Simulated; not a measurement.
# Phonons of PtSe2 (Sudovikovite, P-3m1) against volume, part 2 of 2

Wanted: Grüneisen parameters and pressure coefficients of the modes of PtSe2 (Sudovikovite, P-3m1).

DFT PBEsol+D3(BJ), scalar-relativistic, plane waves, PAW; PAW set soft_1.

So far. Step 3 (Tight relaxation): The largest force component left is 0.054 meV/Å and the pressure is 0.001 GPa, within the tolerances set. The cell now holds 18.69 Å³/atom.

The database entry behind the starting cell has ideal inner coordinates that were not refined, so it need not match the best structure at ambient conditions.

**4. Modes at rest**

The force constants come from the linear response of the density to a displacement.

The modes at rest are the reference of the series.

File input.yaml:

```yaml
crystal:
  lattice:
    - [3.7390893423, 0.0, 0.0]
    - [-1.8695446711, 3.2381463575, 0.0]
    - [0.0, 0.0, 4.6300996147]
  atoms:
    - { symbol: Se, position: [0.3333333333, 0.6666666667, 0.2720632218] }
    - { symbol: Se, position: [0.6666666667, 0.3333333333, 0.7279367782] }
    - { symbol: Pt, position: [0.0, 0.0, 0.0] }
kpoints:
  mp_grid: { grid: [15, 15, 8] }
hamiltonian:
  xc: pbesol
  dispersion: d3bj
  pseudopotentials: { kind: paw, paw: { folder: soft_1 }, xc_functional: pbe }
scf:
  occupations: { method: methfessel_paxton, width: 0.2 }
output:
  eigenvalues: true
phonons:
  method: dfpt
```

Run with:

```console
> dft run input.yaml --threads 4 --pin off --max-ram 10240MiB --backend cpu --events-out ev --progress --plain --runs-dir out
```

Numbers of over 12 decimals in the logs are rounded to 6 here.

Log:

```text
[...]
Crystal: 3 atoms, lattice volume = 56.060 Å³
Basis set: ecut = 420 eV, 1095 PW (Γ), exchange–correlation on 50×50×64 points (8 copies of the dense FFT grid, shifted against one another)
Bands: 30, of which v1, the nominal top of the filled ones, is band 25 counted from 1 (24 counted from 0)
Symmetry: 12 space group operations
k-points: 488 of 1800 (irreducible under 2 space group operations, time reversal used)
[...]
SCF iter   1: F=—  HF=-23236.615719 eV  |F-HF|=—  |Δ(HF+E_count)|=         —  Δρ=5.08e-2  dr2=7.34e-1  ethr=3.10e-3  ⟨swp⟩=4.9  Hψ=53124  notcnv=0
[...]
SCF iter  13: F=-23236.405653 eV  HF=-23236.405653 eV  |F-HF|=7.28e-12  |Δ(HF+E_count)|=  2.91e-11  S|Δr|=    0.00e0  Δρ=8.84e-8  dr2=3.06e-12  ethr=1.00e-12  ⟨swp⟩=6.7  Hψ=70555  notcnv=0
SCF 1 converged in 13 iterations: F = -23236.405653 eV  dr2 = 3.06e-12
[...]
DFPT response loops at Γ: preconditioner auto → Kerker (q_TF=auto, 2.677 Å⁻¹) (partly filled bands, converged f_vac=0.009); β = 1.00, the filter's whole step (`scf.mixing.beta` (0.50) is not read by the response loops under this deck's `scf.mixing.preconditioner`; to damp them name `kerker` or `kerker_dos`, under which they read `scf.mixing.beta`, and type it under 1.00, their step now; both keys bind the ground state too); Broyden in place of MSR1
SCF converged after 13 iterations
[...]
Free energy (F): -23236.405653 eV
[...]
Internal energy: -23236.407304 eV  (E = F + TS)
E sigma→0 (E₀):  -23236.406066 eV
Entropy (-TS):   0.001650 eV (0.550 meV/atom)
Fermi energy:    14.289072 eV
[...]
--- Band table (eV; the first three rows and the last of 488) ---
  k-point 0: bands = [... 21 lower, 11.7938, 13.2764, 13.2764, 15.2283, 15.2283, 15.2864, 17.3147, 18.6225, ... 1 higher]
  k-point 1: bands = [... 21 lower, 11.7848, 13.1014, 13.1014, 14.7878, 15.4773, 15.4773, 17.4871, 19.1232, ... 1 higher]
  k-point 2: bands = [... 21 lower, 11.7368, 12.7595, 12.7595, 13.7898, 16.0289, 16.0289, 18.0579, 20.0397, ... 1 higher]
  k-point 487: bands = [... 21 lower, 10.9099, 11.1316, 11.7296, 13.0114, 15.1667, 15.6840, 19.0027, 21.1750, ... 1 higher]
--- Phonons (Γ-DFPT): 4 representative perturbations + reference, on 488 of 1800 k-points (Σ response iterations 12) ---
  k mesh reduced under 2 symmetry operations, with k and −k counted as one. Each operation leaves every solved perturbation unchanged. A smaller set is not used because it would not reduce the number of displacements times k-points to solve
  ASR residual: 7.128e-5 → 0.000e0 eV/Å²; symmetrization residual: 1.325e-5 eV/Å²
  pairwise dispersion correction: d3bj (s6 = 1.0, s8 = 2.9491, a1 = 0.4466, a2_bohr = 6.1742), with the weights of each atom's references fixed at the reference crystal's, and the forces and stress that the weights' published response gives there kept as a pressure on the atom's counted neighbours (hamiltonian.dispersion)
  ASR residual per site (eV/Å²): 7.13e-5 7.13e-5 5.43e-5
  Γ frequencies (cm⁻¹): 0.00 0.00 0.00 167.32 167.32 217.06 222.09 222.39 222.39
  non-analytic LO–TO correction: not included (Born effective charges unavailable; polar crystals: no LO–TO splitting at Γ)
```

Elapsed: 1.9 min, on 4 threads of Arm Neoverse V1, shared host; peak memory 2.6 GiB; 7 min of CPU time.

This step gave:

```
sum-rule residual before enforcement                    : 7.13e-5 eV/Å²
point group                                             : -3m
highest optical mode at the zone centre (no LO-TO term) : 222.4 cm⁻¹
lowest optical zone-centre mode                         : 167.3 cm⁻¹
```

Patterns of degenerate modes are one choice out of their space. Modes at Γ, with each element's share of the kinetic energy:

```csv
mode,frequency (cm⁻¹),symmetry,Se %,Pt %
1,0.0,acoustic,45,55
2,0.0,acoustic,45,55
3,0.0,acoustic,45,55
4,167.3,Eg,100,0
5,167.3,Eg,100,0
6,217.1,A1g,100,0
7,222.1,A2u,55,45
8,222.4,Eu,55,45
9,222.4,Eu,55,45
```

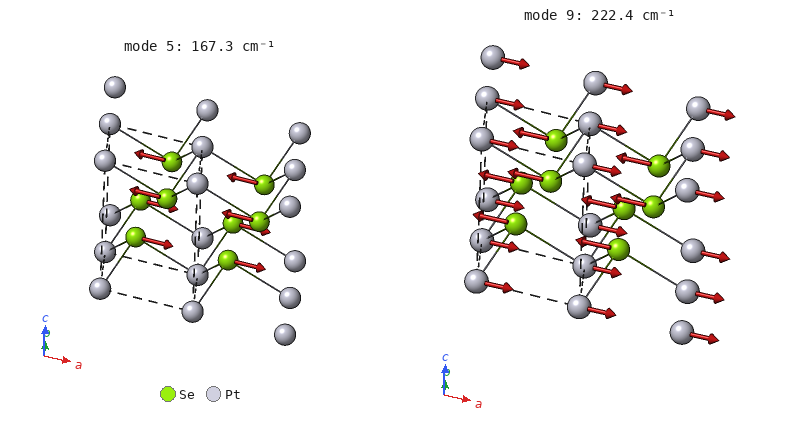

Displacement patterns of modes 5 and 9 at Γ; arrows are exaggerated. Bonds to atoms that aren't drawn are left out. 2×2×1 cells are drawn. Some periodic images of atoms are drawn too.

Before it was imposed, the acoustic sum rule was missed by 7.1e-5 eV/Å². Small misses are needed for a sound result but don't prove that mesh and cutoff are converged. The lowest optical mode is real, 167 cm⁻¹.

**5. A member of the series: 1.06 times the volume at rest**

The cell is set to 1.06 times the volume at rest, and shape and atoms relax at that volume.

input.yaml, the sections that differ from step 4:

```yaml
crystal:
  lattice:
    - [3.7796893241, 0.0, 0.0]
    - [-1.889844662, 3.2733069731, 0.0]
    - [0.0, 0.0, 4.8030341757]
  atoms:
    - { symbol: Se, position: [0.3333333333, 0.6666666667, 0.2651092455] }
    - { symbol: Se, position: [0.6666666667, 0.3333333333, 0.7348907545] }
    - { symbol: Pt, position: [0.0, 0.0, 0.0] }
output:
  forces: true
  stress: true
  eigenvalues: true
relax:
  adjacent_minimum: "off"
  f_tol: 0.001
  max_steps: 60
  cell: { stress_tol: 0.01, fix: [volume] }
# kpoints, hamiltonian, scf: as in step 4
# phonons: removed
```

Log:

```text
[...]
Crystal: 3 atoms, lattice volume = 59.424 Å³
Basis set: ecut = 420 eV, 1193 PW (Γ), exchange–correlation on 54×54×72 points (8 copies of the dense FFT grid, shifted against one another)
Bands: 30, of which v1, the nominal top of the filled ones, is band 25 counted from 1 (24 counted from 0)
Symmetry: 12 space group operations
[...]
k-points: 192 of 1800
[...]
--- Relaxed structure (4 steps of the walk, 4 accepted, 1 SCFs on fresh bases) ---
[...]
cell:  # Å, volume = 59.4235 Å³
    - [3.761381, -2.872774260779606e-11, 1.1792340701130592e-18]
    - [-1.880691, 3.257452, 0]
    - [1.4985098123804488e-18, 8.651650435459212e-19, 4.849904]
  atoms:
    - { symbol: Se, position: [0.333333, 0.666667, 0.261333] }
    - { symbol: Se, position: [0.666667, 0.333333, 0.738667] }
    - { symbol: Pt, position: [0, 0, 4.815632264991428e-19] }
[key lines of the parts left out:]
SCF converged after 6 iterations
Free energy (F): -23236.362963 eV
Fermi energy:    13.171591 eV
P = ⅓ Tr σ = -3.6337 GPa (-36.337 kbar)
```

Elapsed: 23 s, on 4 threads; peak memory 0.58 GiB.

Relaxation path:

```csv
step,energy less that of the first step (eV),largest force component (eV/Å),pressure (GPa),volume (Å³)
1,0.0000,0.1957,-5.08,59.42
2,-0.0022,0.1852,-2.81,59.42
3,-0.0051,0.0009,-3.67,59.42
4,-0.0051,0.0003,-3.63,59.42
5*,-0.0051,0.0002,-3.63,59.42
```

Relaxation steps marked * repeat the geometry before them on a plane-wave basis chosen anew for their cell, so energy and pressure can jump there.

The run keeps the 12 symmetry operations that it works with, so distortions that break them were not tested.

```csv
"conventional cell, symmetrised",before,after,change
a (Å),3.780,3.761,-0.5 %
b (Å),3.780,3.761,-0.5 %
c (Å),4.803,4.850,+1.0 %
volume (Å³/atom),19.81,19.81,+0.0 %
```

The atoms that moved most (Å, as changes of fractional coordinates times the final cell):

```csv
atom,dx,dy,dz,length
Se2,0.000,0.000,0.018,0.018
Se1,0.000,0.000,-0.018,0.018
```

Final coordinates:

```
Se Pt
1.0
     3.76138    0.00000    0.00000
    -1.88069    3.25745    0.00000
     0.00000    0.00000    4.84990
Se Pt
2 1
Direct
  0.33333 0.66667 0.26133
  0.66667 0.33333 0.73867
  0.00000 0.00000 0.00000
```

Numbers from this step:

| Quantity | Value |
| --- | --- |
| pressure | -3.634 GPa |
| volume per atom | 19.81 Å³ |

The largest force component left is 0.22 meV/Å, at a pressure of -3.63 GPa.

**6. Zone-centre modes of the member: 1.06 times the volume at rest**

The zone-centre modes follow for 1.06 times the volume at rest.

input.yaml, the sections that differ from step 5:

```yaml
crystal:
  lattice:
    - [3.7613814349, 0.0, 0.0]
    - [-1.8806907174, 3.257451876, 0.0]
    - [0.0, 0.0, 4.8499038801]
  atoms:
    - { symbol: Se, position: [0.3333333333, 0.6666666667, 0.2613332273] }
    - { symbol: Se, position: [0.6666666667, 0.3333333333, 0.7386667727] }
    - { symbol: Pt, position: [0.0, 0.0, 0.0] }
output:
  eigenvalues: true
phonons:
  method: dfpt
# kpoints, hamiltonian, scf: as in step 5
# relax: removed
```

Log:

```text
[...]
Crystal: 3 atoms, lattice volume = 59.424 Å³
Basis set: ecut = 420 eV, 1169 PW (Γ), exchange–correlation on 54×54×72 points (8 copies of the dense FFT grid, shifted against one another)
Bands: 30, of which v1, the nominal top of the filled ones, is band 25 counted from 1 (24 counted from 0)
Symmetry: 12 space group operations
k-points: 488 of 1800 (irreducible under 2 space group operations, time reversal used)
[...]
SCF iter   1: F=—  HF=-23236.585421 eV  |F-HF|=—  |Δ(HF+E_count)|=         —  Δρ=5.05e-2  dr2=7.83e-1  ethr=3.10e-3  ⟨swp⟩=5.1  Hψ=53152  notcnv=0
[...]
SCF iter  13: F=-23236.362963 eV  HF=-23236.362963 eV  |F-HF|=7.28e-12  |Δ(HF+E_count)|=  6.55e-11  S|Δr|=    0.00e0  Δρ=1.02e-7  dr2=4.79e-12  ethr=1.00e-12  ⟨swp⟩=6.4  Hψ=72877  notcnv=0
SCF 1 converged in 13 iterations: F = -23236.362963 eV  dr2 = 4.79e-12
[...]
SCF converged after 13 iterations
[...]
Free energy (F): -23236.362963 eV
[...]
Internal energy: -23236.364095 eV  (E = F + TS)
E sigma→0 (E₀):  -23236.363246 eV
Entropy (-TS):   0.001132 eV (0.377 meV/atom)
Fermi energy:    13.171591 eV
[...]
--- Band table (eV; the first three rows and the last of 488) ---
  k-point 0: bands = [... 21 lower, 10.7036, 12.1540, 12.1540, 13.9292, 14.3562, 14.3562, 16.4353, 17.2361, ... 1 higher]
  k-point 1: bands = [... 21 lower, 10.6926, 12.0387, 12.0387, 13.4641, 14.5323, 14.5323, 16.6031, 17.6793, ... 1 higher]
  k-point 2: bands = [... 21 lower, 10.6384, 11.7985, 11.7985, 12.5465, 14.9394, 14.9394, 17.0760, 18.5322, ... 1 higher]
  k-point 487: bands = [... 21 lower, 9.8561, 10.0955, 10.6529, 11.8743, 13.9039, 14.4184, 17.8371, 20.0903, ... 1 higher]
[...]
ASR residual: 9.766e-5 → 0.000e0 eV/Å²; symmetrization residual: 1.473e-5 eV/Å²
[...]
ASR residual per site (eV/Å²): 6.98e-5 6.98e-5 9.77e-5
  Γ frequencies (cm⁻¹): 0.00 0.00 0.00 163.12 163.12 202.48 213.16 213.16 217.79
[...]
```

Wall time 2 min (4 threads); peak memory 2.7 GiB; 7.4 min of CPU time.

This step gave:

```
sum-rule residual before enforcement                    : 9.77e-5 eV/Å²
highest optical mode at the zone centre (no LO-TO term) : 217.8 cm⁻¹
lowest optical zone-centre mode                         : 163.1 cm⁻¹
```

Patterns of degenerate modes are one choice out of their space. Modes at Γ, with each element's share of the kinetic energy:

```csv
mode,frequency (cm⁻¹),symmetry,Se %,Pt %
1,0.0,acoustic,45,55
2,0.0,acoustic,45,55
3,0.0,acoustic,45,55
4,163.1,Eg,100,0
5,163.1,Eg,100,0
6,202.5,A1g,100,0
7,213.2,Eu,55,45
8,213.2,Eu,55,45
9,217.8,A2u,55,45
```

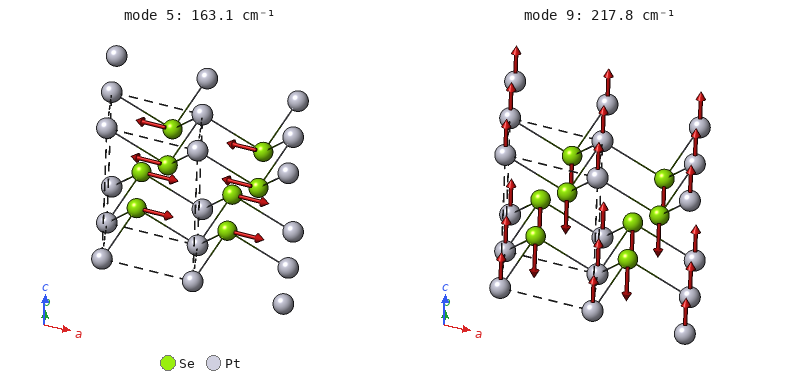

Displacement patterns of modes 5 and 9 at Γ; arrows are exaggerated. Bonds to atoms that aren't drawn are left out. 2×2×1 cells are drawn. Some periodic images of atoms are drawn too.

The lowest optical mode is real, 163 cm⁻¹, and the highest lies at 217.8 cm⁻¹.

For the highest optical mode at the zone centre (no LO-TO term), step 4 gave 222 cm⁻¹; this run, with volume ratio 1.06, gives 218 cm⁻¹ (-2 %).

**7. A member of the series: 0.9 times the volume at rest**

The cell is set to 0.9 times the volume at rest, and shape and atoms relax at that volume.

input.yaml, the sections that differ from step 6:

```yaml
crystal:
  lattice:
    - [3.6618917023, 0.0, 0.0]
    - [-1.8309458512, 3.17129124, 0.0]
    - [0.0, 0.0, 4.344637401]
  atoms:
    - { symbol: Se, position: [0.3333333333, 0.6666666667, 0.2840193814] }
    - { symbol: Se, position: [0.6666666667, 0.3333333333, 0.7159806186] }
    - { symbol: Pt, position: [0.0, 0.0, 0.0] }
output:
  forces: true
  stress: true
  eigenvalues: true
relax:
  adjacent_minimum: "off"
  f_tol: 0.001
  max_steps: 60
  cell: { stress_tol: 0.01, fix: [volume] }
# kpoints, hamiltonian, scf: as in step 6
# phonons: removed
```

Log:

```text
[...]
Crystal: 3 atoms, lattice volume = 50.454 Å³
Basis set: ecut = 420 eV, 987 PW (Γ), exchange–correlation on 50×50×60 points (8 copies of the dense FFT grid, shifted against one another)
Bands: 30, of which v1, the nominal top of the filled ones, is band 25 counted from 1 (24 counted from 0)
Symmetry: 12 space group operations
[...]
k-points: 192 of 1800
[...]
--- Relaxed structure (4 steps of the walk, 4 accepted, 1 SCFs on fresh bases) ---
[...]
cell:  # Å, volume = 50.4539 Å³
    - [3.673386, 2.8958103010948814e-11, -6.3608554328554675e-19]
    - [-1.836693, 3.181246, 6.360855432855542e-19]
    - [-7.546812593921998e-19, 4.3571542825453e-19, 4.317490]
  atoms:
    - { symbol: Se, position: [0.333333, 0.666667, 0.286772] }
    - { symbol: Se, position: [0.666667, 0.333333, 0.713228] }
    - { symbol: Pt, position: [0, 0, 0] }
[key lines of the parts left out:]
SCF converged after 6 iterations
Free energy (F): -23236.209644 eV
Fermi energy:    16.549254 eV
P = ⅓ Tr σ = 12.7702 GPa (127.702 kbar)
```

Run time: 21 s. Hardware: 4 threads; peak memory 0.54 GiB.

Relaxation path:

```csv
step,energy less that of the first step (eV),largest force component (eV/Å),pressure (GPa),volume (Å³)
1,0.0000,0.2330,13.90,50.45
2,-0.0025,0.1525,12.16,50.45
3,-0.0039,0.0001,12.76,50.45
4,-0.0039,0.0001,12.77,50.45
5*,-0.0040,0.0001,12.77,50.45
```

Relaxation steps marked * repeat the geometry before them on a plane-wave basis chosen anew for their cell, so energy and pressure can jump there.

Forces are held to the 12 operations that the run works with; a distortion that breaks them can't arise in this run.

```csv
"conventional cell, symmetrised",before,after,change
a (Å),3.662,3.673,+0.3 %
b (Å),3.662,3.673,+0.3 %
c (Å),4.345,4.317,-0.6 %
volume (Å³/atom),16.82,16.82,-0.0 %
```

The atoms that moved most (Å, as changes of fractional coordinates times the final cell):

```csv
atom,dx,dy,dz,length
Se2,0.000,0.000,-0.012,0.012
Se1,0.000,0.000,0.012,0.012
```

Final coordinates:

```xyz
3
Lattice="3.6734 0.0000 0.0000 -1.8367 3.1812 0.0000 0.0000 0.0000 4.3175" Properties=species:S:1:pos:R:3 pbc="T T T"
Se    0.0000    2.1208    1.2381
Se    1.8367    1.0604    3.0794
Pt    0.0000    0.0000    0.0000
```

This step gave:

```
pressure        : 12.77 GPa
volume per atom : 16.82 Å³
```

The largest force component left is 0.064 meV/Å, at a pressure of 12.77 GPa.

**8. Zone-centre modes of the member: 0.9 times the volume at rest**

The zone-centre modes follow for 0.9 times the volume at rest.

input.yaml, the sections that differ from step 7:

```yaml
crystal:
  lattice:
    - [3.6733863318, 0.0, 0.0]
    - [-1.8366931659, 3.1812458812, 0.0]
    - [0.0, 0.0, 4.3174897734]
  atoms:
    - { symbol: Se, position: [0.3333333333, 0.6666666667, 0.2867723683] }
    - { symbol: Se, position: [0.6666666667, 0.3333333333, 0.7132276317] }
    - { symbol: Pt, position: [0.0, 0.0, 0.0] }
output:
  eigenvalues: true
phonons:
  method: dfpt
# kpoints, hamiltonian, scf: as in step 7
# relax: removed
```

Log:

```text
[...]
Crystal: 3 atoms, lattice volume = 50.454 Å³
Basis set: ecut = 420 eV, 987 PW (Γ), exchange–correlation on 50×50×60 points (8 copies of the dense FFT grid, shifted against one another)
Bands: 30, of which v1, the nominal top of the filled ones, is band 25 counted from 1 (24 counted from 0)
Symmetry: 12 space group operations
k-points: 488 of 1800 (irreducible under 2 space group operations, time reversal used)
[...]
k-point 2: bands = [... 21 lower, 13.8826, 14.6409, 14.6409, 16.1431, 18.2448, 18.2448, 20.1004, 23.0419, ... 1 higher]
  k-point 487: bands = [... 21 lower, 12.9307, 13.1921, 13.8537, 15.2619, 17.6854, 18.2747, 21.3717, 23.3262, ... 1 higher]
[...]
ASR residual: 2.903e-5 → 0.000e0 eV/Å²; symmetrization residual: 1.720e-5 eV/Å²
[...]
ASR residual per site (eV/Å²): 2.90e-5 2.90e-5 1.40e-5
  Γ frequencies (cm⁻¹): 0.00 0.00 0.00 183.80 183.80 237.58 246.66 248.06 248.06
[...]
[key lines of the parts left out:]
SCF converged after 13 iterations
Free energy (F): -23236.209644 eV
Fermi energy:    16.549254 eV
```

The job ended after 1.7 min (4 threads; peak memory 2.4 GiB).

Numbers from this step:

```yaml
sum_rule_residual_before_enforcement: 2.90e-5 eV/Å²
highest_optical_mode_at_the_zone_centre_no_lo_to_term: 248.1 cm⁻¹
lowest_optical_zone_centre_mode: 183.8 cm⁻¹
```

Patterns of degenerate modes are one choice out of their space. The modes at Γ (shares of kinetic energy by element, %):

```csv
mode,frequency (cm⁻¹),symmetry,Se %,Pt %
1,0.0,acoustic,45,55
2,0.0,acoustic,45,55
3,0.0,acoustic,45,55
4,183.8,Eg,100,0
5,183.8,Eg,100,0
6,237.6,A2u,55,45
7,246.7,A1g,100,0
8,248.1,Eu,55,45
9,248.1,Eu,55,45
```

The lowest optical mode is real, 184 cm⁻¹, and the highest lies at 248.1 cm⁻¹.

For the highest optical mode at the zone centre (no LO-TO term), step 4 gave 222 cm⁻¹; this run, with volume ratio 0.9, gives 248 cm⁻¹ (+12 %).

**9. The series together**

The members are set side by side, also those not shown above.

Each row is one cell with its response, relaxed at fixed volume as far as symmetry leaves anything free; energies are extrapolated to zero smearing, and E0 is that at rest; shape and atoms are relaxed in each cell where symmetry leaves them free; all runs use 15×15×8 k points and Methfessel-Paxton smearing of 0.2 eV. State of the crystal along the series:

```csv
volume ratio,V (Å³/atom),pressure (GPa),E - E0 (meV/atom),first cell vector (Å),third cell vector (Å)
0.9,16.82,12.77,65.29,3.673,4.317
0.92,17.19,9.43,39.51,3.689,4.377
0.94,17.57,6.533,20.96,3.703,4.437
0.96,17.94,4.005,8.744,3.716,4.5
0.98,18.31,1.829,2.04,3.728,4.564
0.99,18.5,0.8717,0.4885,3.734,4.596
1,18.69,5.81e-4,0,3.739,4.63
1.02,19.06,-1.503,1.829,3.748,4.7
1.04,19.43,-2.708,6.812,3.756,4.773
1.06,19.81,-3.634,14.27,3.761,4.85
```

Each mode is tracked from rest by its pattern, and modes that stay within 0.3 cm⁻¹ of each other stand once; shape and atoms are relaxed in each cell where symmetry leaves them free; all runs use 15×15×8 k points and Methfessel-Paxton smearing of 0.2 eV. Optical modes along the series:

```csv
V (Å³/atom),mode 4 Eg (cm⁻¹),mode 6 A1g (cm⁻¹),mode 7 to A2u (cm⁻¹),mode 8 (cm⁻¹)
16.82,183.8,246.7,237.6,248.1
17.19,179.3,239,233.7,242.2
17.57,176.6,234.1,230.2,236.7
17.94,173.8,229.3,227.1,231.5
18.31,170.4,223.2,224.4,226.7
18.5,168.8,220,223.2,224.5
18.69,167.3,217.1,222.1,222.4
19.06,165.1,211.7,220.2,218.7
19.43,163.8,206.8,218.8,215.6
19.81,163.1,202.5,217.8,213.2
```

From cubic fits (parabolas where under five rows exist) of ln ω and P against ln V through the rows within about 4 % of rest: γ = −d ln ω / d ln V and dω/dP = γ ω / B. Slopes at rest:

```csv
mode,fitted frequency at rest (cm⁻¹),Grüneisen parameter γ,dω/dP (cm⁻¹/GPa)
mode 4 Eg,167.4,0.8,1.62
mode 6 A1g,217.1,1.33,3.48
mode 7 to A2u,222.1,0.47,1.25
mode 8,222.4,0.9,2.41
```

**10. Summary of results**

```
members                                                          : 10
highest optical mode at the zone centre (no LO-TO term), at rest : 222.4 cm⁻¹
bulk modulus at rest                                             : 83.1 GPa
mode 4 Eg, γ                                                     : 0.80
mode 6 A1g, γ                                                    : 1.33
mode 7 to A2u, γ                                                 : 0.47
mode 8, γ                                                        : 0.90
```

The series spans -3.6 to 12.8 GPa, and the slope at rest gives a bulk modulus of 83 GPa. Among the modes in the table of slopes γ runs from 0.47 (mode 7 to A2u) to 1.33 (mode 6 A1g). One k mesh and one cutoff serve the ground states and modes of all volumes. These are harmonic frequencies at zero temperature: anharmonic shifts, linewidths and thermal expansion are left out. Spin-orbit coupling is left out, which can matter for the heavy elements here. With no gap, or one that is small against the smearing, the frequencies hang on the k mesh and the smearing, most of all near Kohn anomalies. A semilocal functional can close a gap that the real compound would have, so the metallic treatment may be an artefact of the level. In the phonons the program holds the C6 weights of the dispersion term fixed, leaving out their change with coordination. The PAW files were made for PBE; the program adapts parts of them to the functional of the run, but their partial waves stay those of PBE, an approximation that was not tested in this session. Only the zone centre was solved, so an instability at another wavevector cannot show here.

[Logs are printed without paths, hosts, clocks, repeated set-up lines and the standing remarks that a program may print on its own settings, such as how far it seeks lower states.]

[Hosts, paths, dates, database ids (printed as entryN), source tags and the programs' standing remarks are cut or masked in the printed files.]
